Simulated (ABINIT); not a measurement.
# Run report: PbF₂, dielectric calculation (part 1 of 3)

PbF₂ (Fm-3m, 3 atoms in the cell), computed with Kohn-Sham DFT of a periodic cell, PBE, PseudoDojo NC SR PBE v0.4.1 standard, no spin polarisation (ABINIT 10.8.3).

The structure derives from an entry of the Crystallography Open Database.

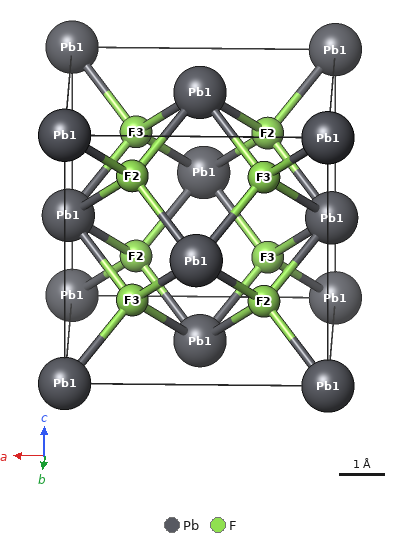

**Figure 1.** The input geometry (ball-and-stick view of the cell 4 times as large as that of the calculation, set on its symmetry axes, seen at an oblique angle; atoms are numbered from 1 in the order of the input). An atom can appear more than once, as a periodic image. Near neighbours in the periodic cell (some may lie outside the picture): Pb has 8 F at 2.57 Å; F has 4 Pb at 2.57 Å.

Input:
```
ndtset 3

pp_dirpath "./"
pseudos "Pb.upf, F.upf"

acell 4.1912481663 4.1912481663 4.1912481663 Angstrom
rprim
     0.0000000000     0.7071067812     0.7071067812
     0.7071067812     0.0000000000     0.7071067812
     0.7071067812     0.7071067812     0.0000000000
ntypat 2
znucl 82 9
natom 3
typat 1 2 2
xred
            0.0            0.0            0.0
            3/4            3/4            3/4
            1/4            1/4            1/4

ecut 35.0

ngkpt 4 4 4
nshiftk 4
shiftk
     0.5000000000     0.5000000000     0.5000000000
     0.5000000000     0.0000000000     0.0000000000
     0.0000000000     0.5000000000     0.0000000000
     0.0000000000     0.0000000000     0.5000000000

ixc 11

nband 14
occopt 1

nstep 80
diemac 6.0

prteig 0
prtebands 0
prtwf 0
prtden 0
prtpot 0

kptopt1 1
tolvrs1 1.0e-15
prtwf1 1

iscf2 -3
rfelfd2 2
rfdir2 1 1 1
getwfk2 1
kptopt2 2
nqpt2 1
qpt2 0.0 0.0 0.0
tolwfr2 1.0e-18
prtwf2 1

rfelfd3 3
rfdir3 1 1 1
getwfk3 1
getddk3 2
kptopt3 2
nqpt3 1
qpt3 0.0 0.0 0.0
tolvrs3 1.0e-10
```

File mrgddb.in:
```
merged_DDB
PbF2
2
runo_DS1_DDB
runo_DS3_DDB
```

File anaddb.abi:
```
ddb_filepath "merged_DDB"
output_file "anaddb.abo"
outdata_prefix "ana"
asr 1
chneut 1
dipdip 1
dieflag 2
enunit 0
```

Command:
```bash
abinit run.abi > log 2>&1
mrgddb < mrgddb.in > mrgddb.log 2>&1
anaddb anaddb.abi > anaddb.log 2>&1
```

The program's output:
```
.Version 10.8.3 of ABINIT
 DATASET    1 : space group Fm -3 m (#225); Bravais cF (face-center cubic)
================================================================================
 Values of the parameters that define the memory need for DATASET  1.
     intxc =       0    ionmov =       0      iscf =       7    lmnmax =       6
     lnmax =       6     mgfft =      45  mpssoang =       3    mqgrid =    3001
     natom =       3  nloc_mem =       1    nspden =       1   nspinor =       1
    nsppol =       1      nsym =      48    n1xccc =    2501    ntypat =       2
    occopt =       1   xclevel =       2
       mpw =        3494          nfft =       91125          nkpt =          10
================================================================================
================================================================================

 DATASET    2 : space group Fm -3 m (#225); Bravais cF (face-center cubic)
================================================================================
 Values of the parameters that define the memory need for DATASET  2 (RF).
     intxc =       0      iscf =      -3    lmnmax =       6     lnmax =       6
     mgfft =      45  mpssoang =       3    mqgrid =    3001     natom =       3
  nloc_mem =       1    nspden =       1   nspinor =       1    nsppol =       1
      nsym =      48    n1xccc =    2501    ntypat =       2    occopt =       1
   xclevel =       2
      nfft =       91125          nkpt =         128
================================================================================
================================================================================

 DATASET    3 : space group Fm -3 m (#225); Bravais cF (face-center cubic)
================================================================================
 Values of the parameters that define the memory need for DATASET  3 (RF).
     intxc =       0      iscf =       7    lmnmax =       6     lnmax =       6
     mgfft =      45  mpssoang =       3    mqgrid =    3001     natom =       3
  nloc_mem =       1    nspden =       1   nspinor =       1    nsppol =       1
      nsym =      48    n1xccc =    2501    ntypat =       2    occopt =       1
   xclevel =       2
      nfft =       91125          nkpt =         128
================================================================================
================================================================================

--------------------------------------------------------------------------------
------------- Echo of variables that govern the present computation ------------
--------------------------------------------------------------------------------
 -outvars: echo values of preprocessed input variables --------
            acell      7.9203111600E+00  7.9203111600E+00  7.9203111600E+00 Bohr
              amu      2.07200000E+02  1.89984032E+01
           diemac      6.00000000E+00
             ecut      3.50000000E+01 Hartree
           getddk1          0
           getddk2          0
           getddk3          2
           getwfk1          0
           getwfk2          1
           getwfk3          1
             iscf1          7
             iscf2         -3
             iscf3          7
              ixc          11
           jdtset        1    2    3
                       outvar_i_n : Printing only first  50 k-points.
           kptopt1          1
           kptopt2          2
           kptopt3          2
         kptrlatt        4   -4    4     -4    4    4     -4   -4    4
          kptrlen      4.48040458E+01
            natom           3
            nband1         14
            nband2         14
            nband3         14
           ndtset           3
            ngfft          45      45      45
             nkpt1         10
             nkpt2        128
             nkpt3        128
             nqpt1          0
             nqpt2          1
             nqpt3          1
            nstep          80
             nsym          48
           ntypat           2
        optdriver1          0
        optdriver2          1
        optdriver3          1
           prtden           0
        prtebands           0
           prteig           0
            prtwf1          1
            prtwf2          1
            prtwf3          0
           rfelfd1          0
           rfelfd2          2
           rfelfd3          3
            rprim      0.0000000000E+00  7.0710678120E-01  7.0710678120E-01
                       7.0710678120E-01  0.0000000000E+00  7.0710678120E-01
                       7.0710678120E-01  7.0710678120E-01  0.0000000000E+00
           shiftk      5.00000000E-01  5.00000000E-01  5.00000000E-01
          spgroup         225
           tolvrs1     1.00000000E-15
           tolvrs2     0.00000000E+00
           tolvrs3     1.00000000E-10
           tolwfr1     0.00000000E+00
           tolwfr2     1.00000000E-18
           tolwfr3     0.00000000E+00
            typat      1  2  2
                       outvars : Printing only first  50 k-points.
           xangst      0.0000000000E+00  0.0000000000E+00  0.0000000000E+00
                       4.4454900001E+00  4.4454900001E+00  4.4454900001E+00
                       1.4818300000E+00  1.4818300000E+00  1.4818300000E+00
            xcart      0.0000000000E+00  0.0000000000E+00  0.0000000000E+00
                       8.4007585957E+00  8.4007585957E+00  8.4007585957E+00
                       2.8002528652E+00  2.8002528652E+00  2.8002528652E+00
             xred      0.0000000000E+00  0.0000000000E+00  0.0000000000E+00
                       7.5000000000E-01  7.5000000000E-01  7.5000000000E-01
                       2.5000000000E-01  2.5000000000E-01  2.5000000000E-01
            znucl       82.00000    9.00000

================================================================================

 chkinp: Checking input parameters for consistency, jdtset=   1.

 chkinp: Checking input parameters for consistency, jdtset=   2.

 chkinp: Checking input parameters for consistency, jdtset=   3.

================================================================================
== DATASET  1 ==================================================================

--- !DatasetInfo
iteration_state: {dtset: 1, }
dimensions: {natom: 3, nkpt: 10, mband: 14, nsppol: 1, nspinor: 1, nspden: 1, mpw: 3494, }
cutoff_energies: {ecut:  35.0, pawecutdg:  -1.0, }
electrons: {nelect:   2.80000000E+01, charge:   0.00000000E+00, occopt:   1.00000000E+00, tsmear:   1.00000000E-02, }
meta: {optdriver: 0, ionmov: 0, optcell: 0, iscf: 7, paral_kgb: 0, }
...

 Exchange-correlation functional for the present dataset will be:
  GGA: Perdew-Burke-Ernzerhof functional - ixc=11
  J.P.Perdew, K.Burke, M.Ernzerhof, PRL 77, 3865 (1996)

 Real(R)+Recip(G) space primitive vectors, cartesian coordinates (Bohr,Bohr^-1):
 R(1)=  0.0000000  5.6005057  5.6005057  G(1)= -0.0892777  0.0892777  0.0892777
 R(2)=  5.6005057  0.0000000  5.6005057  G(2)=  0.0892777 -0.0892777  0.0892777
 R(3)=  5.6005057  5.6005057  0.0000000  G(3)=  0.0892777  0.0892777 -0.0892777
 Unit cell volume ucvol=  3.5132717E+02 bohr^3
 Angles (23,13,12)=  6.00000000E+01  6.00000000E+01  6.00000000E+01 degrees

 getcut: wavevector=  0.0000  0.0000  0.0000  ngfft=  45  45  45
         ecut(hartree)=     35.000   => boxcut(ratio)=   2.08599

--- Pseudopotential description ------------------------------------------------
- pspini: atom type   1  psp file is ./Pb.upf
  82.00000  14.00000  171031                  znucl, zion, pspdat
12 -101130 2 -1 1678                          pspcod,pspxc,lmax,lloc,mmax
     nproj     2     2     2

- pspini: atom type   2  psp file is ./F.upf
   9.00000   7.00000  171031                  znucl, zion, pspdat
12 -101130 2 -1 832                           pspcod,pspxc,lmax,lloc,mmax
     nproj     2     2     1

   1.51954629E+03                                ecore*ucvol(ha*bohr**3)
--------------------------------------------------------------------------------

================================================================================

--- !BeginCycle
iteration_state: {dtset: 1, }
solver: {iscf: 7, nstep: 80, nline: 4, wfoptalg: 0, }
tolerances: {tolvrs: 1.00E-15, }
...

     iter   Etot(hartree)      deltaE(h)  residm     vres2
 ETOT  1  -118.78587521813    -1.188E+02 2.408E-01 1.376E+01
 ETOT  2  -119.58340110309    -7.975E-01 4.316E-03 9.650E+02
 ETOT  3  -119.65392999724    -7.053E-02 3.034E-04 6.394E+02
 ETOT  4  -119.66779474565    -1.386E-02 1.692E-05 5.671E+02
 ETOT  5  -119.76028584483    -9.249E-02 1.114E-03 1.053E+02
 ETOT  6  -119.78135127233    -2.107E-02 3.381E-04 3.400E+00
 ETOT  7  -119.78149754108    -1.463E-04 2.013E-06 2.677E+00
 ETOT  8  -119.78207137788    -5.738E-04 1.283E-05 2.735E-02
 ETOT  9  -119.78207814829    -6.770E-06 1.150E-07 9.184E-06
 ETOT 10  -119.78207818446    -3.616E-08 3.730E-09 1.664E-05
 ETOT 11  -119.78207818739    -2.930E-09 1.468E-10 1.054E-05
 ETOT 12  -119.78207818950    -2.110E-09 4.654E-11 2.150E-08
 ETOT 13  -119.78207818948     2.035E-11 1.892E-12 1.592E-07
 ETOT 14  -119.78207818951    -3.030E-11 4.657E-13 8.198E-09
 ETOT 15  -119.78207818951    -1.251E-12 5.605E-14 9.225E-10
 ETOT 16  -119.78207818951     1.094E-12 4.028E-15 3.358E-12
 ETOT 17  -119.78207818950     1.421E-12 8.796E-17 2.558E-12
 ETOT 18  -119.78207818951    -9.948E-13 1.538E-17 1.834E-14
 ETOT 19  -119.78207818951    -1.393E-12 2.445E-19 1.165E-15
 ETOT 20  -119.78207818951     1.833E-12 4.846E-21 1.064E-16

 At SCF step   20       vres2   =  1.06E-16 < tolvrs=  1.00E-15 =>converged.

 Cartesian components of stress tensor (hartree/bohr^3)
  sigma(1 1)= -4.12092983E-05  sigma(3 2)=  0.00000000E+00
  sigma(2 2)= -4.12092983E-05  sigma(3 1)=  0.00000000E+00
  sigma(3 3)= -4.12092983E-05  sigma(2 1)=  0.00000000E+00

--- !ResultsGS
iteration_state: {dtset: 1, }
comment   : Summary of ground state results
lattice_vectors:
- [  0.0000000,   5.6005057,   5.6005057, ]
- [  5.6005057,   0.0000000,   5.6005057, ]
- [  5.6005057,   5.6005057,   0.0000000, ]
lattice_lengths: [   7.92031,    7.92031,    7.92031, ]
lattice_angles: [ 60.000,  60.000,  60.000, ] # degrees, (23, 13, 12)
lattice_volume:   3.5132717E+02
convergence: {deltae:  1.833E-12, res2:  1.064E-16, residm:  4.846E-21, diffor: null, }
etotal    :  -1.19782078E+02
entropy   :   0.00000000E+00
fermie    :   3.80837623E-02
cartesian_stress_tensor: # hartree/bohr^3
- [ -4.12092983E-05,   0.00000000E+00,   0.00000000E+00, ]
- [  0.00000000E+00,  -4.12092983E-05,   0.00000000E+00, ]
- [  0.00000000E+00,   0.00000000E+00,  -4.12092983E-05, ]
pressure_GPa:   1.2124E+00
xred      :
- [  0.0000E+00,   0.0000E+00,   0.0000E+00, Pb]
- [  7.5000E-01,   7.5000E-01,   7.5000E-01,  F]
- [  2.5000E-01,   2.5000E-01,   2.5000E-01,  F]
cartesian_forces: # hartree/bohr
- [  1.00163768E-29,   2.00327535E-30,  -1.00163768E-29, ]
- [ -3.50573187E-29,   2.30376666E-29,  -7.01146374E-30, ]
- [  2.50409419E-29,  -2.50409419E-29,   1.70278405E-29, ]
force_length_stats: {min:   1.43062476E-29, max:   4.25312861E-29, mean:   3.20439568E-29, }
...

 Integrated electronic density in atomic spheres:
 ------------------------------------------------
 Atom  Sphere_radius  Integrated_density
    1        2.00000         10.05407881
    2        2.00000          7.00152654
    3        2.00000          7.00152654
================================================================================

 ----iterations are completed or convergence reached----

 Mean square residual over all n,k,spin=   40.343E-23; max=  48.464E-22
 reduced coordinates (array xred) for    3 atoms
       0.000000000000      0.000000000000      0.000000000000
       0.750000000000      0.750000000000      0.750000000000
       0.250000000000      0.250000000000      0.250000000000
 rms dE/dt=  1.2987E-28; max dE/dt=  2.3561E-28; dE/dt below (all hartree)
    1       0.000000000000      0.000000000000      0.000000000000
    2      -0.000000000000      0.000000000000      0.000000000000
    3       0.000000000000     -0.000000000000      0.000000000000

 cartesian coordinates (angstrom) at end:
    1      0.00000000000000     0.00000000000000     0.00000000000000
    2      4.44549000012419     4.44549000012419     4.44549000012419
    3      1.48183000004140     1.48183000004140     1.48183000004140

 cartesian forces (hartree/bohr) at end:
    1      0.00000000000000     0.00000000000000    -0.00000000000000
    2     -0.00000000000000     0.00000000000000    -0.00000000000000
    3      0.00000000000000    -0.00000000000000     0.00000000000000
 frms,max,avg= 1.9881940E-29 3.5057319E-29   0.000E+00  0.000E+00  0.000E+00 h/b

 cartesian forces (eV/Angstrom) at end:
    1      0.00000000000000     0.00000000000000    -0.00000000000000
    2     -0.00000000000000     0.00000000000000    -0.00000000000000
    3      0.00000000000000    -0.00000000000000     0.00000000000000
 frms,max,avg= 1.0223705E-27 1.8027198E-27   0.000E+00  0.000E+00  0.000E+00 e/A
 length scales=  7.920311160020  7.920311160020  7.920311160020 bohr
              =  4.191248166300  4.191248166300  4.191248166300 angstroms
 Fermi (or HOMO) energy (hartree) =   0.03808   Average Vxc (hartree)=  -0.35308
 Eigenvalues (hartree) for nkpt=  10  k points:
 kpt#   1, nband= 14, wtk=  0.09375, kpt= -0.1250 -0.2500  0.0000 (reduced coord)
  -0.73011   -0.71426   -0.48807   -0.48807   -0.48713   -0.48657   -0.48556   -0.15872
  -0.06571   -0.06469   -0.04319   -0.03447   -0.02851    0.00141
 prteigrs : prtvol=0 or 1, do not print more k-points.

--- !EnergyTerms
iteration_state     : {dtset: 1, }
comment             : Components of total free energy in Hartree
kinetic             :  6.69699289259481E+01
hartree             :  2.92760848531216E+01
xc                  : -3.10889793901285E+01
Ewald energy        : -7.89706438086629E+01
psp_core            :  4.32516021909266E+00
local_psp           : -9.06497826738817E+01
non_local_psp       : -1.96438463149944E+01
total_energy        : -1.19782078189505E+02
total_energy_eV     : -3.25943639496092E+03
band_energy         : -8.55058621712135E+00
...

 Cartesian components of stress tensor (hartree/bohr^3)
  sigma(1 1)= -4.12092983E-05  sigma(3 2)=  0.00000000E+00
  sigma(2 2)= -4.12092983E-05  sigma(3 1)=  0.00000000E+00
  sigma(3 3)= -4.12092983E-05  sigma(2 1)=  0.00000000E+00

-Cartesian components of stress tensor (GPa)         [Pressure=  1.2124E+00 GPa]
- sigma(1 1)= -1.21241941E+00  sigma(3 2)=  0.00000000E+00
- sigma(2 2)= -1.21241941E+00  sigma(3 1)=  0.00000000E+00
- sigma(3 3)= -1.21241941E+00  sigma(2 1)=  0.00000000E+00

================================================================================
== DATASET  2 ==================================================================

--- !DatasetInfo
iteration_state: {dtset: 2, }
dimensions: {natom: 3, nkpt: 128, mband: 14, nsppol: 1, nspinor: 1, nspden: 1, mpw: 3494, }
cutoff_energies: {ecut:  35.0, pawecutdg:  -1.0, }
electrons: {nelect:   2.80000000E+01, charge:   0.00000000E+00, occopt:   1.00000000E+00, tsmear:   1.00000000E-02, }
meta: {optdriver: 1, rfelfd: 2, }
...

 mkfilename : getwfk/=0, take file _WFK from output of DATASET   1.

 Exchange-correlation functional for the present dataset will be:
  GGA: Perdew-Burke-Ernzerhof functional - ixc=11
  J.P.Perdew, K.Burke, M.Ernzerhof, PRL 77, 3865 (1996)

 Real(R)+Recip(G) space primitive vectors, cartesian coordinates (Bohr,Bohr^-1):
 R(1)=  0.0000000  5.6005057  5.6005057  G(1)= -0.0892777  0.0892777  0.0892777
 R(2)=  5.6005057  0.0000000  5.6005057  G(2)=  0.0892777 -0.0892777  0.0892777
 R(3)=  5.6005057  5.6005057  0.0000000  G(3)=  0.0892777  0.0892777 -0.0892777
 Unit cell volume ucvol=  3.5132717E+02 bohr^3
 Angles (23,13,12)=  6.00000000E+01  6.00000000E+01  6.00000000E+01 degrees
 setup1 : take into account q-point for computing boxcut.

 getcut: wavevector=  0.0000  0.0000  0.0000  ngfft=  45  45  45
         ecut(hartree)=     35.000   => boxcut(ratio)=   2.08599
--------------------------------------------------------------------------------

 ==>  initialize data related to q vector <==

 The list of irreducible perturbations for this q vector is:
    1)    idir= 1    ipert=   4
    2)    idir= 2    ipert=   4
    3)    idir= 3    ipert=   4
```

Cost: the ABINIT run behind this (3 atoms in its input) took 14 min on one thread of Intel Xeon 6975P-C (Granite Rapids). The host was shared with other jobs.
